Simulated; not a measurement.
**From J_ij to an ordering temperature, by hand: YVO3**

Task: from a short table of exchange couplings for YVO3, derive the molecular field and what follows from it.

Main program and level: unnamed code; PBEsol with U = 3.2 eV on V d; plane-wave spin-polarised DFT, collinear, default PAW files, exchange couplings from one run's states.

**Measured values to reproduce.**

For YVO3, orthorhombic perovskite (Pbnm) (floating-zone single crystal), “Magnetization reversal in the orthovanadate RVO3 compounds (R = La, Nd, Sm, Gd, Er and Y): Inhomogeneities caused by defects in the orbital sector of quasi-one-dimensional orbital systems” (2007, arxiv:cond-mat/0702527) gives, by heat capacity: ordering temperature (antiferromagnetic spin ordering of V (Neel temperature)) 115 K [Spin order sets in below the orbital ordering temperature, so not in the undistorted …].

In doubt: warnings of the run leave room for a lower electronic state (in some of the runs), so energies may not be the lowest and differences between runs may mislead; couplings from runs with rigid moments are approximate, which bears on exchange couplings and what follows from them.

### 1. Starting point

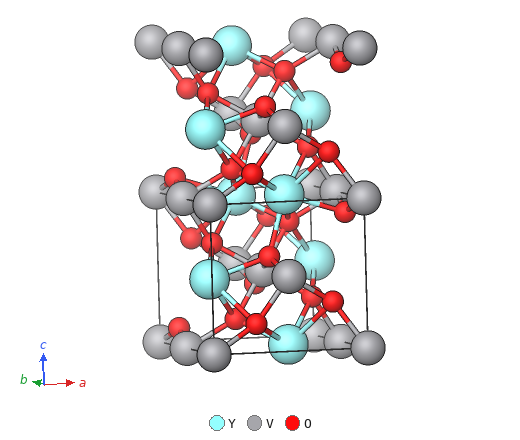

Start, viewed slightly off an axis; yttrium teal, vanadium grey, oxygen red. 1×1×2 cells are drawn. Bonds to atoms that aren't drawn are left out. Some periodic images of atoms are drawn too.

### 2. The couplings

Input file input.yaml:

```yaml
crystal:
  lattice:
    - [5.58868, 0.0, 0.0]
    - [0.0, 7.5503, 0.0]
    - [0.0, 0.0, 5.28164]
  atoms:
    - { symbol: "Y", position: [0.42944, 0.75, 0.97859] }
    - { symbol: "Y", position: [0.57056, 0.25, 0.02141] }
    - { symbol: "Y", position: [0.07056, 0.25, 0.47859] }
    - { symbol: "Y", position: [0.92944, 0.75, 0.52141] }
    - { symbol: V, position: [0.0, 0.0, 0.0], spin: 1.5 }
    - { symbol: V, position: [0.0, 0.5, 0.0], spin: -1.5 }
    - { symbol: V, position: [0.5, 0.0, 0.5], spin: -1.5 }
    - { symbol: V, position: [0.5, 0.5, 0.5], spin: 1.5 }
    - { symbol: O, position: [0.9614, 0.25, 0.88757] }
    - { symbol: O, position: [0.0386, 0.75, 0.11243] }
    - { symbol: O, position: [0.5386, 0.75, 0.38757] }
    - { symbol: O, position: [0.4614, 0.25, 0.61243] }
    - { symbol: O, position: [0.29958, 0.0571, 0.18691] }
    - { symbol: O, position: [0.70042, 0.5571, 0.81309] }
    - { symbol: O, position: [0.20042, 0.9429, 0.68691] }
    - { symbol: O, position: [0.79958, 0.4429, 0.31309] }
    - { symbol: O, position: [0.70042, 0.9429, 0.81309] }
    - { symbol: O, position: [0.29958, 0.4429, 0.18691] }
    - { symbol: O, position: [0.79958, 0.0571, 0.31309] }
    - { symbol: O, position: [0.20042, 0.5571, 0.68691] }
magnetization:
  spin_polarized: true
kpoints:
  mp_grid: { grid: [6, 4, 6] }
  band_path:
    path:
      - [0.0, 0.0, 0.0]
      - [0.5, 0.0, 0.0]
      - [0.5, 0.5, 0.0]
      - [0.0, 0.0, 0.0]
      - [0.0, 0.0, 0.5]
      - [0.5, 0.5, 0.5]
      - [0.0, 0.5, 0.0]
    npoints: 11
hamiltonian:
  xc: pbesol
  hubbard:
    sites: [{ species: V, l: d, u_eff: 3.2, starting_ns: occupation_matrices }]
scf:
  occupations: { method: fermi_dirac, width: 0.05 }
  lower_state_search: "off"
output:
  write_bands: true
  eigenstates:
    nscf_kmesh: { grid: [6, 4, 6] }
    top_band: c168
    exchange_couplings: { magnetic: [{ species: V }] }
checkpoint:
  read: ground.run
```

Started as:

```console
> dft run input.yaml --threads 32 --pin off --max-ram 143360MiB --backend cuda --events-out ev --progress --plain --runs-dir out
```

Numbers of over 12 decimals in the logs are rounded to 6 here.

The program printed:

```text
[...]
k-point 55 ↓: bands = ["-52.3959", "-52.3959", "-50.6065", "-50.6065", "-29.0326", "-29.0326", "-29.0313", "-29.0313", "-26.5045", "-26.5045", "-26.4909", "-26.4909", "-26.1149", "-26.1149", "-25.0201", "-25.0201", "-24.9412", "-24.9412", "-23.8708", "-23.8708", "-9.8235", "-9.8235", "-9.8219", "-9.8219", "-9.3432", "-9.3432", "-9.3404", "-9.3404", "-9.1066", "-9.1066", "-9.1029", "-9.1029", "-5.4211", "-5.4211", " [...]
Occupation matrices written to <dir>
[key lines of the parts left out:]
SCF converged after 14 iterations
```

Elapsed: 36 s, on 1 × NVIDIA GB200 with 32 threads of Arm Neoverse V2, shared host; peak memory 6 GiB.

This run about the antiferromagnetic state, at constrained moments, gave the couplings below. The convention is E = −Σ J_ij e_i·e_j over ordered pairs of unit vectors, so every pair counts twice and J > 0 favours parallel moments. The V atoms that carry the moments see the same couplings, so one of them stands for all; s is +1 for neighbours whose moment is parallel in this state and −1 for opposed ones.

```tsv
distance (Å)	neighbours z	s	J (meV)
3.78	2	-1	-2.11
3.84	4	-1	-2.64
```

Shells beyond 3.84 Å are left out: from this cut on the running sum stays, over the next shells, within 2.5 % of the sum out to 8.6 Å, so closeness to the program's value is partly built in; the exercise shows the formula.

### 3. The molecular field

In mean field each spin sees h = 2 J₀ m along its own direction, with J₀ = Σ z s J (the 2 comes from counting each pair twice). For classical unit spins m = coth x − 1/x with x = h/k_BT, which is x/3 for small x, so order sets in at k_BT = 2 J₀/3.

| distance (Å) | z × s × J | term (meV) | running J₀ (meV) | 2 J₀/3k_B (K) |
| --- | --- | --- | --- | --- |
| 3.78 | 2 × (-1) × (-2.11) | 4.22 | 4.22 | 32.6 |
| 3.84 | 4 × (-1) × (-2.64) | 10.6 | 14.8 | 114 |

With k_B = 0.08617 meV/K: T = 2 × 14.78 / (3 × 0.08617) = 114 K. The program, summing all shells, gives 112 K.

### 4. A check against total energies

The energy of a collinear order is −Σ z s J a spin, with the signs s of that order. Summed by program over every pair out to 8.6 Å, against the free energies of self-consistent runs at a smearing of 0.05 eV (meV a magnetic atom, above «antiferro +−−+»; q in fractions of the reciprocal vectors of the smallest cell):

| typed order | from the couplings | self-consistent | largest moment (μB) |
| --- | --- | --- | --- |
| antiferro ++−− | 8.54 | 5.19 | 1.47 |
| antiferro q=(1/2,0,1/2) +−−++−−+ | 9.48 | 8.33 | 1.49 |
| antiferro q=(1/2,0,0) +−+−+−+− | 18.1 | 16.3 | 1.48 |
| ferro ++++ | 29.7 | 28.0 | 1.50 |

### 5. Outcome

```yaml
j0_from_the_table: 14.8 meV
mean_field_temperature_by_hand: 114 K
mean_field_temperature_of_the_program: 112 K
```

In words: The table gives J₀ = 14.8 meV and a mean-field temperature of 114 K, 2.0 % from the program's value. Summed by distance, the neighbours at 3.84 Å support the order most, with 10.6 meV. The couplings miss the energies of the other orders by up to 65 %; leaving out the last 1 Å of pairs moves the sums by up to 0.139 meV. Fluctuations lower the estimate: 73.9 K by Tyablikov, against 112 K in mean field. Possible causes of the miss against experiment: the U used is a customary value (see the range over U); classical spins order lower than quantum ones.

What this leaves open: The temperatures are classical; the common factor (S+1)/S = 2 would raise each of them, so which level comes nearest to experiment can rest on a cancellation. Couplings at another state differ pair by pair by 29 % of their summed size (both at rigid moments); this tests the other formula, not the couplings tabled. In sibling runs with other settings (the Hubbard U, the kind of rotation, the functional and Hund's J; 2 of 6 at rigid moments) the mean-field temperature, where this order stays the lowest by its couplings, runs from 91.0 to 135 K; it is not, or not firmly, in 2 (U = 0 and U = 3.9 eV, J = 0.7 eV on V d). This exercise is set only for crystals whose listed pairs give the program's mean-field value within 4 %, so that agreement is no test of the method. Temperatures are for classical spins of fixed length. The cell is a database entry; whether it is the phase that this substance takes at low temperature was not checked, so the results belong to this structure alone. The program's own search for lower states was off in the run that this rests on.

Comparison with the measured values:

| quantity | measured | mean field, by hand | Tyablikov |
| --- | --- | --- | --- |
| ordering temperature (K) | 115 | 114 (-0.6 %) | 74 (-35.7 %) |

Measured values from arxiv:cond-mat/0702527 (2007).

**Verdict.** For the ordering temperature, of the levels listed nearest comes mean field, by hand (-0.6 %) and farthest Tyablikov (-35.7 %). No cell relaxation is part of this session.

[Logs and program files are shortened in this print: banners, set-up blocks, solver, clock and traceback lines can be left out without a mark of their own.]

[Logs are printed without paths, hosts, clocks, repeated set-up lines and the standing remarks that a program may print on its own settings, such as how far it seeks lower states.]

[Hosts, paths, dates, database ids (printed as entryN), source tags and the programs' standing remarks are cut or masked in the printed files.]

[Where a cell is said to come from a database of computed structures, the database is the Materials Project.]
